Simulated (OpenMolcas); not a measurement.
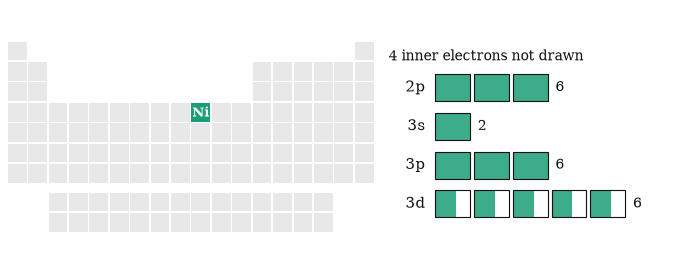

Left, the place of nickel in the periodic table; right, the outer shells of the leading configuration of the lowest level: a box for each of the 2l + 1 orbitals, shaded by the share of the shell that is filled, with the electron count at the right.

Ni⁴⁺: multiconfigurational calculation (part 1 of 2)

System: Ni⁴⁺, among 6 point charges of −2 e at 1.91 Å, octahedron (Oh), whose field is part of the energies.
Method: state-averaged CASSCF, active space 6 electrons in the shell 3d, basis ANO-RCC-VTZP, DKH2 scalar Hamiltonian, spin-orbit coupling by RASSI with atomic mean-field integrals (OpenMolcas).

**Input**
```
&GATEWAY
Coord
1

Ni 0.0 0.0 0.0
Basis=ANO-RCC-VTZP
Group=XYZ
NoMove
AngMom=0.0 0.0 0.0
AMFI
XField
3 Angstrom 0
1.910000 0.000000 0.000000 -2.000000
0.000000 1.910000 0.000000 -2.000000
0.000000 0.000000 1.910000 -2.000000
&SEWARD
&RASSCF
FileOrb=start.orb
Symmetry=1
Spin=5
nActEl=6 0 0
Inactive=3 6
Ras2=5 0
CIRoot=5 5 1
SDav=5
CIMx=300
Iter=120 100
PrWF=0.3
OrbListing=Nothing
MaxOrb=0
>>> COPY $Project.JobIph JOB001
&RASSCF
FileOrb=start.orb
Symmetry=1
Spin=3
nActEl=6 0 0
Inactive=3 6
Ras2=5 0
CIRoot=45 45 1
SDav=45
CIMx=300
Iter=120 100
PrWF=0.3
OrbListing=Nothing
MaxOrb=0
>>> COPY $Project.JobIph JOB002
&RASSCF
FileOrb=start.orb
Symmetry=1
Spin=1
nActEl=6 0 0
Inactive=3 6
Ras2=5 0
CIRoot=50 50 1
SDav=50
CIMx=300
Iter=120 100
PrWF=0.3
OrbListing=Nothing
MaxOrb=0
>>> COPY $Project.JobIph JOB003
&RASSI
NrOfJobIphs=3 5 45 50
1 2 3 4 5
1 2 3 4 5 6 7 8 9 10 11 12 13 14 15 16 17 18 19 20 21 22 23 24 25 26 27
28 29 30 31 32 33 34 35 36 37 38 39 40 41 42 43 44 45
1 2 3 4 5 6 7 8 9 10 11 12 13 14 15 16 17 18 19 20 21 22 23 24 25 26 27
28 29 30 31 32 33 34 35 36 37 38 39 40 41 42 43 44 45 46 47 48 49 50
IphNames
JOB001
JOB002
JOB003
EJob
SpinOrbit
DIPRint=1.0
SOCoupling=1000.0
Subsets=2
Property=9
'ANGMOM' 1 'ANGMOM' 2 'ANGMOM' 3 'MLTPL  1' 1 'MLTPL  1' 2 'MLTPL  1' 3
'AMFI' 1 'AMFI' 2 'AMFI' 3
SOProperty=3
'ANGMOM' 1 'ANGMOM' 2 'ANGMOM' 3
```

The file start.orb holds starting orbitals from an earlier step. A driver script formed the levels outside the program, from RASSI's spin-orbit matrix and the active-space energies, averaged over the components of each term or state.

Hardware: 1 CPU thread, shared host.

**Output (extracts)**
```
--- SEWARD ---
Basis set label: NI.ANO-RCC...6S5P3D2F1G.

      Electronic valence basis set:
      ------------------
      Associated Effective Charge  28.000000 au
      Associated Actual Charge     28.000000 au
      Nuclear Model: Point charge

      Shell  nPrim  nBasis  Cartesian Spherical Contaminant
         s      21       6        X
         p      15       5        X
         d      10       3                 X
         f       6       2                 X
         g       4       1                 X
                  Relativistic Douglas-Kroll-Hess integrals:
                    - DKH order of Hamiltonian: 2
                    - DKH order of Properties : 0
                  Atomic mean-field integrals
--- RASSCF ---
Wave function specifications:
      -----------------------------

      Number of closed shell electrons          18
      Number of electrons in active shells       6
      Max number of holes in RAS1 space          0
      Max nr of electrons in RAS3 space          0
      Number of inactive orbitals                9
      Number of active orbitals                  5
      Number of secondary orbitals              45
      Spin quantum number                      2.0
      State symmetry                             1
Orbital specifications:
      -----------------------

      Symmetry species                           1   2
                                                ag  au
      Frozen orbitals                            0   0
      Inactive orbitals                          3   6
      Active orbitals                            5   0
      RAS1 orbitals                              0   0
      RAS2 orbitals                              5   0
      RAS3 orbitals                              0   0
      Secondary orbitals                        22  23
      Deleted orbitals                           0   0
      Number of basis functions                 30  29
      Number of CSFs                             5
      Number of root(s) required                 5
      Iter CI   SX   CI       RASSCF       Energy    max ROT     max BLB   max BLB  Level Ln srch  Step   QN
          iter iter root      energy       change     param      element    value   shift minimum  type update
 Nr of preliminary CI iterations:   1
      Total energies have been shifted. Add                -1000.00 au
        1   1    9    0  -527.41489628    0.00E+00   2.12E-01*   6  14 1  8.82E-01*  0.00   0.00    SX    NO
        2   1   10    0  -528.26749981   -8.53E-01* -4.91E-02    5  11 2  4.11E-01*  0.00   0.00    SX    NO
        3   1    9    0  -528.34467122   -7.72E-02*  3.06E-02    5  11 2 -1.45E-01*  0.00   0.00    SX    NO
        4   1    9    0  -528.35660963   -1.19E-02* -1.81E-02    6  12 2  9.36E-02*  0.00   0.00    SX    NO
        5   1    9    0  -528.36036561   -3.76E-03* -6.76E-03    6  12 2 -5.32E-02*  0.00   0.63    QN   YES
        6   1    7    0  -528.36239466   -2.03E-03*  3.09E-04    5  11 2 -1.64E-03*  0.00   1.04    QN   YES
        7   1    5    0  -528.36239738   -2.73E-06*  5.85E-06    6  12 2  4.06E-05   0.00   1.00    QN   YES
        8   1    4    0  -528.36239738   -1.25E-09   7.96E-07    3  11 1 -6.83E-06   0.00   1.09    QN   YES
      Convergence after  8 iterations
        9   1    4    0  -528.36239738   -2.64E-11   7.96E-07    4  10 2 -1.08E-07   0.00   1.09    QN   YES
      Natural orbitals and occupation numbers for root  1
      sym 1:   2.000000   1.000000   1.000000   1.000000   1.000000
      Natural orbitals and occupation numbers for root  2
      sym 1:   1.000000   1.000000   1.000000   2.000000   1.000000
      Natural orbitals and occupation numbers for root  3
      sym 1:   2.000000   1.000000   1.000000   1.000000   1.000000
::    RASSCF root number  1 Total energy:  -1528.36631549
::    RASSCF root number  2 Total energy:  -1528.36631549
::    RASSCF root number  3 Total energy:  -1528.36631549
::    RASSCF root number  4 Total energy:  -1528.35652023
::    RASSCF root number  5 Total energy:  -1528.35652023
--- RASSCF ---
Wave function specifications:
      -----------------------------

      Number of closed shell electrons          18
      Number of electrons in active shells       6
      Max number of holes in RAS1 space          0
      Max nr of electrons in RAS3 space          0
      Number of inactive orbitals                9
      Number of active orbitals                  5
      Number of secondary orbitals              45
      Spin quantum number                      1.0
      State symmetry                             1
Orbital specifications:
      -----------------------

      Symmetry species                           1   2
                                                ag  au
      Frozen orbitals                            0   0
      Inactive orbitals                          3   6
      Active orbitals                            5   0
      RAS1 orbitals                              0   0
      RAS2 orbitals                              5   0
      RAS3 orbitals                              0   0
      Secondary orbitals                        22  23
      Deleted orbitals                           0   0
      Number of basis functions                 30  29
      Number of CSFs                            45
      Number of root(s) required                45
      Iter CI   SX   CI       RASSCF       Energy    max ROT     max BLB   max BLB  Level Ln srch  Step   QN
          iter iter root      energy       change     param      element    value   shift minimum  type update
 Nr of preliminary CI iterations:   1
      Total energies have been shifted. Add                -1000.00 au
        1   1    6    0  -528.15847793    0.00E+00  -7.20E-03    6  14 1 -2.06E-02*  0.00   0.00    SX    NO
        2   1    8    0  -528.15901070   -5.33E-04*  2.23E-03    6  12 2 -1.51E-02*  0.00   0.00    SX    NO
        3   1    8    0  -528.15908686   -7.62E-05* -1.43E-03    6  12 2  7.04E-03*  0.00   0.00    SX    NO
        4   1    8    0  -528.15911221   -2.54E-05*  8.29E-04    6  12 2 -4.52E-03*  0.00   0.00    SX    NO
        5   1    8    0  -528.15912128   -9.07E-06*  3.12E-04    6  12 2  2.66E-03*  0.00   0.63    QN   YES
        6   1    3    0  -528.15912634   -5.06E-06* -7.14E-07    6  19 1  3.73E-06   0.00   1.00    QN   YES
        7   1    2    0  -528.15912634   -2.75E-11   7.52E-08    3  11 1  6.83E-07   0.00   1.06    QN   YES
      Convergence after  7 iterations
        8   1    2    0  -528.15912634    2.27E-13   7.52E-08    3  11 1  1.58E-07   0.00   1.06    QN   YES
      Natural orbitals and occupation numbers for root  1
      sym 1:   1.610795   1.335382   1.541888   0.919082   0.592853
      Natural orbitals and occupation numbers for root  2
      sym 1:   1.583910   1.606528   0.522172   1.293461   0.993928
      Natural orbitals and occupation numbers for root  3
      sym 1:   1.608794   1.523383   0.625947   1.357612   0.884264
::    RASSCF root number  1 Total energy:  -1528.23623240
::    RASSCF root number  2 Total energy:  -1528.23623240
::    RASSCF root number  3 Total energy:  -1528.23623240
::    RASSCF root number  4 Total energy:  -1528.23313669
::    RASSCF root number  5 Total energy:  -1528.23313669
::    RASSCF root number  6 Total energy:  -1528.23313669
::    RASSCF root number  7 Total energy:  -1528.22790234
::    RASSCF root number  8 Total energy:  -1528.22790234
::    RASSCF root number  9 Total energy:  -1528.22790234
::    RASSCF root number 10 Total energy:  -1528.22646280
::    RASSCF root number 11 Total energy:  -1528.22646280
::    RASSCF root number 12 Total energy:  -1528.21609465
::    RASSCF root number 13 Total energy:  -1528.21609465
::    RASSCF root number 14 Total energy:  -1528.21609465
::    RASSCF root number 15 Total energy:  -1528.20967342
::    RASSCF root number 16 Total energy:  -1528.20967342
::    RASSCF root number 17 Total energy:  -1528.20967342
::    RASSCF root number 18 Total energy:  -1528.20742225
::    RASSCF root number 19 Total energy:  -1528.20742225
::    RASSCF root number 20 Total energy:  -1528.20742225
::    RASSCF root number 21 Total energy:  -1528.20662891
::    RASSCF root number 22 Total energy:  -1528.19922256
::    RASSCF root number 23 Total energy:  -1528.19922256
::    RASSCF root number 24 Total energy:  -1528.19922256
::    RASSCF root number 25 Total energy:  -1528.19414759
::    RASSCF root number 26 Total energy:  -1528.19414759
::    RASSCF root number 27 Total energy:  -1528.19033139
::    RASSCF root number 28 Total energy:  -1528.19033139
::    RASSCF root number 29 Total energy:  -1528.19033139
::    RASSCF root number 30 Total energy:  -1528.18959553
--- RASSCF ---
Wave function specifications:
      -----------------------------

      Number of closed shell electrons          18
      Number of electrons in active shells       6
      Max number of holes in RAS1 space          0
      Max nr of electrons in RAS3 space          0
      Number of inactive orbitals                9
      Number of active orbitals                  5
      Number of secondary orbitals              45
      Spin quantum number                      0.0
      State symmetry                             1
Orbital specifications:
      -----------------------

      Symmetry species                           1   2
                                                ag  au
      Frozen orbitals                            0   0
      Inactive orbitals                          3   6
      Active orbitals                            5   0
      RAS1 orbitals                              0   0
      RAS2 orbitals                              5   0
      RAS3 orbitals                              0   0
      Secondary orbitals                        22  23
      Deleted orbitals                           0   0
      Number of basis functions                 30  29
      Number of CSFs                            50
      Number of root(s) required                50
      Iter CI   SX   CI       RASSCF       Energy    max ROT     max BLB   max BLB  Level Ln srch  Step   QN
          iter iter root      energy       change     param      element    value   shift minimum  type update
 Nr of preliminary CI iterations:   1
      Total energies have been shifted. Add                -1000.00 au
        1   1    6    0  -528.05781615    0.00E+00   2.99E-03    8  16 1 -8.57E-03*  0.00   0.00    SX    NO
        2   1    8    0  -528.05795069   -1.35E-04*  9.11E-04    5  10 2 -6.77E-03*  0.00   0.00    SX    NO
        3   1    8    0  -528.05796966   -1.90E-05* -5.93E-04    5  10 2  3.18E-03*  0.00   0.00    SX    NO
        4   1    7    0  -528.05797608   -6.42E-06*  3.47E-04    5  10 2 -2.05E-03*  0.00   0.00    SX    NO
        5   1    7    0  -528.05797840   -2.32E-06*  1.31E-04    5  10 2  1.21E-03*  0.00   0.62    QN   YES
        6   1    3    0  -528.05797972   -1.32E-06*  2.22E-07    3  11 1  1.57E-06   0.00   1.00    QN   YES
        7   1    2    0  -528.05797972   -4.09E-12   3.44E-08    3  11 1  3.10E-07   0.00   1.15    QN   YES
      Convergence after  7 iterations
        8   1    2    0  -528.05797972   -2.27E-13   3.44E-08    5  13 2 -7.54E-08   0.00   1.15    QN   YES
      Natural orbitals and occupation numbers for root  1
      sym 1:   1.818755   1.818755   0.271867   1.818755   0.271867
      Natural orbitals and occupation numbers for root  2
      sym 1:   1.403434   1.897985   0.616048   1.437815   0.644719
      Natural orbitals and occupation numbers for root  3
      sym 1:   1.880927   1.643404   0.455223   1.214147   0.806300
::    RASSCF root number  1 Total energy:  -1528.17658104
::    RASSCF root number  2 Total energy:  -1528.17191958
::    RASSCF root number  3 Total energy:  -1528.17191958
::    RASSCF root number  4 Total energy:  -1528.17191958
::    RASSCF root number  5 Total energy:  -1528.16744193
::    RASSCF root number  6 Total energy:  -1528.16744193
::    RASSCF root number  7 Total energy:  -1528.16744193
::    RASSCF root number  8 Total energy:  -1528.16031695
::    RASSCF root number  9 Total energy:  -1528.16031695
::    RASSCF root number 10 Total energy:  -1528.16010744
::    RASSCF root number 11 Total energy:  -1528.15894261
::    RASSCF root number 12 Total energy:  -1528.15894261
::    RASSCF root number 13 Total energy:  -1528.15894261
::    RASSCF root number 14 Total energy:  -1528.15630751
::    RASSCF root number 15 Total energy:  -1528.15371417
::    RASSCF root number 16 Total energy:  -1528.15371417
::    RASSCF root number 17 Total energy:  -1528.15371417
::    RASSCF root number 18 Total energy:  -1528.15110827
::    RASSCF root number 19 Total energy:  -1528.15110827
::    RASSCF root number 20 Total energy:  -1528.14479176
::    RASSCF root number 21 Total energy:  -1528.14479176
::    RASSCF root number 22 Total energy:  -1528.14479176
::    RASSCF root number 23 Total energy:  -1528.11627640
::    RASSCF root number 24 Total energy:  -1528.10467969
::    RASSCF root number 25 Total energy:  -1528.10467969
::    RASSCF root number 26 Total energy:  -1528.10467969
::    RASSCF root number 27 Total energy:  -1528.09518196
::    RASSCF root number 28 Total energy:  -1528.09518196
::    RASSCF root number 29 Total energy:  -1528.06149544
::    RASSCF root number 30 Total energy:  -1528.05971643
```

(Continued in part 2.) Outcome of the run: converged.

Timing: the OpenMolcas run behind this needed 23 s of wall time on one thread (processor not recorded).
